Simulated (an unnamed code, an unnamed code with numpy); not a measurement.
# BaAlSiH: photoexcited carriers and the lattice, part 2 of 2

Aim: how do the phonons, stress and gap of BaAlSiH respond when electrons are lifted over the gap? The cell was relaxed beforehand at this level; its volume lies 7.6 % under that of the starting entry.

unnamed code; DFT LDA, scalar-relativistic, plane waves, PAW.

So far, gap on the ground-state mesh (eV): step 2 (tighter thresholds) 0.633; step 3 (ground state, excited electrons 0 e/cell) 0.633. The relaxed cell has a = 4.267, c = 5.016 Å (conventional setting).

### Step 4. Phonons, excited electrons 0 e/cell

The force constants come from forces on displaced atoms.

Contents of input.yaml:

```yaml
crystal:
  lattice:
    - [4.2673326086, 0.0, 0.0]
    - [-2.1336663043, 3.6956184454, 0.0]
    - [0.0, 0.0, 5.0158352335]
  atoms:
    - { symbol: Ba, position: [0.0, 0.0, 0.0052696056] }
    - { symbol: Al, position: [0.6666666667, 0.3333333333, 0.4698300599] }
    - { symbol: Si, position: [0.3333333333, 0.6666666667, 0.5444254655] }
    - { symbol: H, position: [0.6666666667, 0.3333333333, 0.123375869] }
kpoints:
  mp_grid: { grid: [9, 9, 8] }
hamiltonian:
  xc: lda
scf:
  occupations: { method: fermi_dirac, width: 0.1 }
  n_extra_bands: 10
output:
  eigenvalues: true
phonons:
  method: fd
  supercell: [1, 1, 1]
```

Started as:

```console
$ dft run input.yaml --threads 4 --pin off --max-ram 8192MiB --backend cpu --events-out ev --progress --plain --runs-dir out
```

Numbers of over 12 decimals in the logs are rounded to 6 here.

Output:

```text
[...]
Crystal: 4 atoms, lattice volume = 79.102 Å³
Basis set: ecut = 420 eV, 1511 PW (Γ)
Bands: 19, of which v1, the nominal top of the filled ones, is band 9 counted from 1 (8 counted from 0)
Symmetry: 6 space group operations
k-points: 81 of 648 (time reversal used)
[...]
SCF iter   1: F=—  HF=-6918.779754 eV  |F-HF|=—  |Δ(HF+E_count)|=         —  Δρ=6.24e-3  dr2=2.47e-2  ethr=1.77e-3  ⟨swp⟩=8.8  Hψ=11809  notcnv=0  defer=67
[...]
SCF iter   8: F=-6918.770530 eV  HF=-6918.770530 eV  |F-HF|=3.37e-11  |Δ(HF+E_count)|=  1.36e-10  Δρ=1.76e-7  dr2=5.21e-11  ethr=1.00e-12  ⟨swp⟩=10.1  Hψ=9356  notcnv=0
SCF 1 converged in 8 iterations: F = -6918.770530 eV  dr2 = 5.21e-11
[...]
Symmetry: 2 space group operations
k-points: 185 of 648 (time reversal used)
[...]
SCF iter   6: F=-6918.770512 eV  HF=-6918.770512 eV  |F-HF|=4.55e-12  |Δ(HF+E_count)|=  1.82e-12  Δρ=2.97e-8  dr2=9.82e-13  ethr=1.00e-12  ⟨swp⟩=5.4  Hψ=11016  notcnv=0
SCF 2 converged in 6 iterations: F = -6918.770512 eV  dr2 = 9.82e-13
[...]
SCF iter   3: F=-6918.770519 eV  HF=-6918.770519 eV  |F-HF|=0.00e0  |Δ(HF+E_count)|=  6.37e-12  Δρ=5.63e-8  dr2=2.32e-12  ethr=1.00e-12  ⟨swp⟩=4.9  Hψ=12715  notcnv=0
SCF 3 converged in 3 iterations: F = -6918.770519 eV  dr2 = 2.32e-12
[...]
SCF iter   6: F=-6918.770508 eV  HF=-6918.770508 eV  |F-HF|=0.00e0  |Δ(HF+E_count)|=  9.09e-13  Δρ=3.45e-8  dr2=1.50e-12  ethr=1.00e-12  ⟨swp⟩=5.8  Hψ=11513  notcnv=0
SCF 4 converged in 6 iterations: F = -6918.770508 eV  dr2 = 1.50e-12
[...]
SCF iter   3: F=-6918.770508 eV  HF=-6918.770508 eV  |F-HF|=0.00e0  |Δ(HF+E_count)|=  2.73e-12  Δρ=5.57e-8  dr2=2.86e-12  ethr=1.00e-12  ⟨swp⟩=4.7  Hψ=12439  notcnv=0
SCF 5 converged in 3 iterations: F = -6918.770508 eV  dr2 = 2.86e-12
[...]
SCF iter   6: F=-6918.770519 eV  HF=-6918.770519 eV  |F-HF|=4.55e-12  |Δ(HF+E_count)|=  2.73e-12  Δρ=2.02e-8  dr2=3.36e-13  ethr=1.00e-12  ⟨swp⟩=5.2  Hψ=10992  notcnv=0
SCF 6 converged in 6 iterations: F = -6918.770519 eV  dr2 = 3.36e-13
[...]
SCF iter   3: F=-6918.770517 eV  HF=-6918.770517 eV  |F-HF|=5.46e-12  |Δ(HF+E_count)|=  1.46e-11  Δρ=7.18e-8  dr2=2.23e-12  ethr=1.00e-12  ⟨swp⟩=5.0  Hψ=12628  notcnv=0
SCF 7 converged in 3 iterations: F = -6918.770517 eV  dr2 = 2.23e-12
[...]
SCF iter   6: F=-6918.770506 eV  HF=-6918.770506 eV  |F-HF|=2.73e-12  |Δ(HF+E_count)|=  1.82e-12  Δρ=2.19e-8  dr2=5.37e-13  ethr=1.00e-12  ⟨swp⟩=5.0  Hψ=10941  notcnv=0
SCF 8 converged in 6 iterations: F = -6918.770506 eV  dr2 = 5.37e-13
[...]
SCF iter   3: F=-6918.770501 eV  HF=-6918.770501 eV  |F-HF|=1.82e-12  |Δ(HF+E_count)|=  9.09e-13  Δρ=5.42e-8  dr2=2.37e-12  ethr=1.00e-12  ⟨swp⟩=5.4  Hψ=11022  notcnv=0
SCF 9 converged in 3 iterations: F = -6918.770501 eV  dr2 = 2.37e-12
SCF converged after 8 iterations
Free energy (F): -6918.770530 eV
[...]
Internal energy: -6918.768920 eV  (E = F + TS)
E sigma→0 (E₀):  -6918.769725 eV
Entropy (-TS):   -0.001610 eV (-0.403 meV/atom)
Fermi energy:    7.670720 eV
[...]
--- Forces (eV/Å), atoms counted from 1 ---
  atom   1  Ba     0.00000000    -0.00000000    -0.00230233
  atom   2  Al     0.00000000     0.00000000     0.00163894
  atom   3  Si    -0.00000000    -0.00000000     0.00005568
  atom   4  H      0.00000000    -0.00000000     0.00060236
  max |Σ_I F_I| component: 5.35e-6 eV/Å
--- Band table (eV; the first three rows and the last of 81) ---
  k-point 0: bands = [... 5 lower, 3.3750, 6.6870, 6.7412, 6.7412, 8.6592, 10.4378, 10.4378, 11.6980, ... 6 higher]
  k-point 1: bands = [... 5 lower, 3.2200, 6.7725, 6.7878, 6.7878, 8.7474, 10.0567, 10.0567, 11.3237, ... 6 higher]
  k-point 2: bands = [... 5 lower, 2.8285, 6.9117, 6.9117, 6.9994, 8.9955, 9.5258, 9.5258, 10.6397, ... 6 higher]
  k-point 80: bands = [... 5 lower, 1.4971, 4.4118, 5.1643, 6.9636, 10.5327, 11.5427, 11.9116, 12.2965, ... 6 higher]
--- Phonons: 8 displaced members + reference (amplitude 0.0025 Å, Σ member SCF iterations 36) ---
  symmetry images taken by strict's conditions (phonons.symmetry_images: auto; settled by no image being taken that strict refuses); asymmetry of the core-correction force 1.7e-7 eV/Å at the most on a site, 1.9e-7 eV/Å summed over every site of the supercell
  ASR residual: 4.162e-4 → 0.000e0 eV/Å²; symmetrization residual: 1.453e-4 eV/Å²
  largest component of a force at the reference: 2.3e-3 eV/Å
  ASR residual per site (eV/Å²): 2.23e-4 4.05e-4 4.16e-4 1.15e-5
  Γ frequencies (cm⁻¹): 0.00 0.00 0.00 149.33 149.33 159.30 223.65 397.82 397.82 883.72 883.72 1245.62
  density of states and harmonic sums: on the 17×17×12 q-mesh, interpolated from the force constants of a 1×1×1 supercell (no non-analytic term)
  largest difference from the sums on the solved wave vectors: F 5.16e-1 eV, S 7.74e-4 and C_V 2.58e-4 eV/K
  zero-point energy: 0.296206 eV/cell   skipped modes (ω ≤ 0): 3   left out of the sums: 7.21e-5 of the cell's modes: C_V's classical limit lies that fraction below 3 k_B per atom; for a crystal, a wire or a layer, F and S can be off by more, and a phonons.interpolated_qmesh denser along its periods is the remedy for the sampling
```

It took 33 s on 4 threads of Arm Neoverse V2, shared host; peak memory 0.66 GiB.

This step gave:

```
point group : 3m
```

### Step 5. Self-consistent run, excited carriers

Changes to input.yaml since step 4:

```diff
@@ -15,8 +15,8 @@
 scf:
-  occupations: { method: fermi_dirac, width: 0.1 }
+  occupations: { method: fermi_dirac, width: 0.1, conduction_electrons: 0.04 }
   n_extra_bands: 10
 output:
+  forces: true
+  stress: true
   eigenvalues: true
-phonons:
-  method: fd
-  supercell: [1, 1, 1]
+  populations: true
```

Output:

```text
[...]
Crystal: 4 atoms, lattice volume = 79.102 Å³
Basis set: ecut = 420 eV, 1511 PW (Γ)
Bands: 20, of which v1, the nominal top of the filled ones, is band 9 counted from 1 (8 counted from 0)
Symmetry: 6 space group operations
[...]
k-points: 81 of 648 (time reversal used)
[...]
k-point 2: bands = [... 5 lower, 2.8183, 6.9108, 6.9108, 6.9928, 8.9942, 9.5289, 9.5289, 10.6367, ... 7 higher]
  k-point 80: bands = [... 5 lower, 1.4966, 4.4075, 5.1680, 6.9542, 10.5327, 11.5422, 11.9124, 12.2974, ... 7 higher]
--- Löwdin populations: 4 sites ---
  site symbol       q [e]
     0     Ba      8.2233
     1     Al      3.1919
     2     Si      4.8769
     3      H      1.3409
  spilling = 0.020388 (of n_electrons = 18.000000)
[key lines of the parts left out:]
SCF converged after 7 iterations
Free energy (F): -6918.749319 eV
Fermi energy:    7.676460 (holes 7.294710, electrons 8.058210) eV
P = ⅓ Tr σ = 0.0372 GPa (0.372 kbar)
```

It took 3.9 s on 4 threads; peak memory 0.46 GiB.

### Step 6. Phonons, excited electrons 0.04 e/cell

Changes to input.yaml since step 5:

```diff
@@ -18,5 +18,5 @@
 output:
-  forces: true
-  stress: true
   eigenvalues: true
-  populations: true
+phonons:
+  method: fd
+  supercell: [1, 1, 1]
```

Output:

```text
[...]
Crystal: 4 atoms, lattice volume = 79.102 Å³
Basis set: ecut = 420 eV, 1511 PW (Γ)
Bands: 20, of which v1, the nominal top of the filled ones, is band 9 counted from 1 (8 counted from 0)
Symmetry: 6 space group operations
k-points: 81 of 648 (time reversal used)
[...]
k-point 2: bands = [... 5 lower, 2.8182, 6.9108, 6.9108, 6.9928, 8.9942, 9.5288, 9.5288, 10.6367, ... 7 higher]
  k-point 80: bands = [... 5 lower, 1.4966, 4.4075, 5.1679, 6.9542, 10.5326, 11.5421, 11.9124, 12.2973, ... 7 higher]
[...]
ASR residual: 4.110e-4 → 0.000e0 eV/Å²; symmetrization residual: 1.509e-4 eV/Å²
  largest component of a force at the reference: 6.5e-2 eV/Å
  ASR residual per site (eV/Å²): 2.49e-4 4.11e-4 3.85e-4 4.74e-5
[...]
[key lines of the parts left out:]
SCF converged after 10 iterations
Free energy (F): -6918.749319 eV
Fermi energy:    7.676438 (holes 7.294700, electrons 8.058176) eV
```

The job ended after 33 s (4 threads; peak memory 0.65 GiB).

### Step 7. Self-consistent run, excited carriers

input.yaml, the sections that differ from step 6:

```yaml
scf:
  occupations: { method: fermi_dirac, width: 0.1, conduction_electrons: 0.16 }
  n_extra_bands: 10
output:
  forces: true
  stress: true
  eigenvalues: true
  populations: true
# crystal, kpoints, hamiltonian: as in step 6
# phonons: removed
```

Output:

```text
[...]
Crystal: 4 atoms, lattice volume = 79.102 Å³
Basis set: ecut = 420 eV, 1511 PW (Γ)
Bands: 20, of which v1, the nominal top of the filled ones, is band 9 counted from 1 (8 counted from 0)
Symmetry: 6 space group operations
[...]
k-points: 81 of 648 (time reversal used)
[...]
k-point 2: bands = [... 5 lower, 2.7979, 6.9016, 6.9016, 6.9731, 8.9871, 9.5347, 9.5347, 10.6321, ... 7 higher]
  k-point 80: bands = [... 5 lower, 1.4956, 4.4022, 5.1710, 6.9240, 10.5320, 11.5407, 11.9127, 12.2983, ... 7 higher]
--- Löwdin populations: 4 sites ---
  site symbol       q [e]
     0     Ba      8.2205
     1     Al      3.2167
     2     Si      4.8406
     3      H      1.3311
  spilling = 0.021722 (of n_electrons = 18.000000)
[key lines of the parts left out:]
SCF converged after 7 iterations
Free energy (F): -6918.625368 eV
Fermi energy:    7.707583 (holes 7.092652, electrons 8.322514) eV
P = ⅓ Tr σ = 0.1374 GPa (1.374 kbar)
```

Wall time 3.9 s (4 threads); peak memory 0.46 GiB; 15 s of CPU time.

Forces of up to 0.21 eV/Å remain, so this geometry is not at rest at this level.

### Step 8. Phonons, excited electrons 0.16 e/cell

Changes to input.yaml since step 7:

```diff
@@ -18,5 +18,5 @@
 output:
-  forces: true
-  stress: true
   eigenvalues: true
-  populations: true
+phonons:
+  method: fd
+  supercell: [1, 1, 1]
```

Output:

```text
[...]
Crystal: 4 atoms, lattice volume = 79.102 Å³
Basis set: ecut = 420 eV, 1511 PW (Γ)
Bands: 20, of which v1, the nominal top of the filled ones, is band 9 counted from 1 (8 counted from 0)
Symmetry: 6 space group operations
k-points: 81 of 648 (time reversal used)
[...]
k-point 2: bands = [... 5 lower, 2.7979, 6.9016, 6.9016, 6.9731, 8.9871, 9.5347, 9.5347, 10.6321, ... 7 higher]
  k-point 80: bands = [... 5 lower, 1.4956, 4.4022, 5.1710, 6.9240, 10.5320, 11.5407, 11.9127, 12.2983, ... 7 higher]
[...]
ASR residual: 3.931e-4 → 0.000e0 eV/Å²; symmetrization residual: 1.267e-4 eV/Å²
  largest component of a force at the reference: 2.1e-1 eV/Å
  ASR residual per site (eV/Å²): 1.93e-4 3.65e-4 3.93e-4 4.71e-5
[...]
[key lines of the parts left out:]
SCF converged after 10 iterations
Free energy (F): -6918.625368 eV
Fermi energy:    7.707586 (holes 7.092660, electrons 8.322511) eV
```

Elapsed: 34 s, on 4 threads; peak memory 0.65 GiB; 2.2 min of CPU time.

### Step 9. Self-consistent run, excited carriers

input.yaml, the sections that differ from step 8:

```yaml
scf:
  occupations: { method: fermi_dirac, width: 0.1, conduction_electrons: 0.4 }
  n_extra_bands: 10
output:
  forces: true
  stress: true
  eigenvalues: true
  populations: true
# crystal, kpoints, hamiltonian: as in step 8
# phonons: removed
```

Output:

```text
[...]
Crystal: 4 atoms, lattice volume = 79.102 Å³
Basis set: ecut = 420 eV, 1511 PW (Γ)
Bands: 20, of which v1, the nominal top of the filled ones, is band 9 counted from 1 (8 counted from 0)
Symmetry: 6 space group operations
[...]
k-points: 81 of 648 (time reversal used)
[...]
k-point 2: bands = [... 5 lower, 2.7723, 6.8742, 6.8742, 6.9320, 8.9681, 9.5420, 9.5420, 10.6298, ... 7 higher]
  k-point 80: bands = [... 5 lower, 1.4953, 4.4034, 5.1668, 6.8579, 10.5296, 11.5394, 11.9112, 12.2971, ... 7 higher]
--- Löwdin populations: 4 sites ---
  site symbol       q [e]
     0     Ba      8.2157
     1     Al      3.2624
     2     Si      4.7571
     3      H      1.3185
  spilling = 0.024799 (of n_electrons = 18.000000)
[key lines of the parts left out:]
SCF converged after 7 iterations
Free energy (F): -6918.269765 eV
Fermi energy:    7.752515 (holes 6.903578, electrons 8.601453) eV
P = ⅓ Tr σ = 0.3265 GPa (3.265 kbar)
```

Run time: 3.9 s. Hardware: 4 threads; peak memory 0.46 GiB; 15 s of CPU time.

### Step 10. Phonons, excited electrons 0.4 e/cell

Changes to input.yaml since step 9:

```diff
@@ -18,5 +18,5 @@
 output:
-  forces: true
-  stress: true
   eigenvalues: true
-  populations: true
+phonons:
+  method: fd
+  supercell: [1, 1, 1]
```

Output:

```text
[...]
Crystal: 4 atoms, lattice volume = 79.102 Å³
Basis set: ecut = 420 eV, 1511 PW (Γ)
Bands: 20, of which v1, the nominal top of the filled ones, is band 9 counted from 1 (8 counted from 0)
Symmetry: 6 space group operations
k-points: 81 of 648 (time reversal used)
[...]
k-point 2: bands = [... 5 lower, 2.7723, 6.8743, 6.8743, 6.9320, 8.9682, 9.5420, 9.5420, 10.6297, ... 7 higher]
  k-point 80: bands = [... 5 lower, 1.4953, 4.4034, 5.1669, 6.8579, 10.5296, 11.5394, 11.9113, 12.2971, ... 7 higher]
[...]
ASR residual: 3.825e-4 → 0.000e0 eV/Å²; symmetrization residual: 9.458e-5 eV/Å²
  largest component of a force at the reference: 4.1e-1 eV/Å
  ASR residual per site (eV/Å²): 1.08e-4 3.47e-4 3.82e-4 2.57e-5
[...]
[key lines of the parts left out:]
SCF converged after 10 iterations
Free energy (F): -6918.269765 eV
Fermi energy:    7.752536 (holes 6.903593, electrons 8.601480) eV
```

It took 35 s on 4 threads; peak memory 0.65 GiB; 2.2 min of CPU time.

### Step 11. The series

This step: DFT LDA, scalar-relativistic, plane waves, PAW (unnamed code with numpy post-processing).

At the cell of the ground state; adiabatic phonons, no LO-TO term. Series, by row:

| x electrons a cell held in the conduction bands (e/cell) | carriers (cm^-3) | pressure change (GPa) | gap between the band sets (eV) | Fermi level - valence top (eV) | largest force component (eV/Å) | highest Γ mode (cm⁻¹) | lowest optical Γ mode (cm⁻¹) | lowest mode off Γ (cm⁻¹) |
| --- | --- | --- | --- | --- | --- | --- | --- | --- |
| 0 | 0 | 0.001 | 0.6332 | - | 0.0023 | 1246 | 149.3 | - |
| 0.04 | 5.06e20 | 0.042 | 0.6462 | - | 0.0646 | 1242 | 147.5 | - |
| 0.16 | 2.02e21 | 0.142 | 0.6782 | - | 0.2131 | 1222 | 143.9 | - |
| 0.4 | 5.06e21 | 0.331 | 0.7321 | - | 0.4075 | 1204 | 138.6 | - |

Table of frequency by x electrons a cell held in the conduction bands:

```csv
x electrons a cell held in the conduction bands (e/cell),highest Γ mode (cm⁻¹),lowest optical Γ mode (cm⁻¹)
0.000,1246,149
0.040,1242,148
0.160,1222,144
0.400,1204,139
```

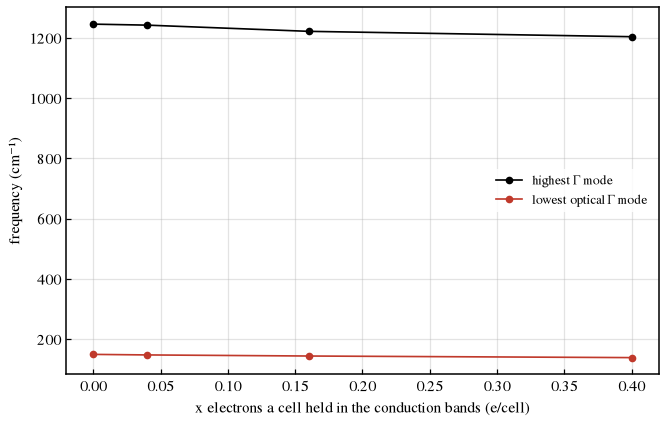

Frequency against x electrons a cell held in the conduction bands.

### Step 12. What came out

```
x electrons a cell held in the conduction bands (e/cell), first and last : 0 and 0.4
carriers (cm^-3), first and last                                         : 0 and 5.06e21
pressure change (GPa), first and last                                    : 0.001 and 0.331
gap between the band sets (eV), first and last                           : 0.6332 and 0.7321
largest force component (eV/Å), first and last                           : 0.0023 and 0.4075
highest Γ mode (cm⁻¹), first and last                                    : 1246 and 1204
lowest optical Γ mode (cm⁻¹), first and last                             : 149.3 and 138.6
```

**Reading.** With 0.4 excited electrons a cell the highest zone-centre frequency falls by 3.3 %. The highest zone-centre frequency goes from 1246 to 1204 cm⁻¹ at the last point. At the last point the carriers raise the mean pressure on the clamped cell by 0.3 GPa. Frequencies are ranked by size, not followed by pattern, so where modes cross a single mode can soften far more than these figures show. In the members of the series only the zone centre was solved for the phonons. The ions stay at their ground-state places. The gap column is the Kohn–Sham value and leaves out the change in screened exchange among the carriers. Electrons and holes keep separate Fermi levels, as after a light pulse and before recombination. Spin–orbit coupling is left out, which can shift and split bands of the heavier elements.

[Launcher and loader lines and one remark on files are left out of these logs.]

[Logs are printed without paths, hosts, clocks, repeated set-up lines and the standing remarks that a program may print on its own settings, such as how far it seeks lower states.]

[Hosts, paths, dates, database ids (printed as entryN), source tags and the programs' standing remarks are cut or masked in the printed files.]
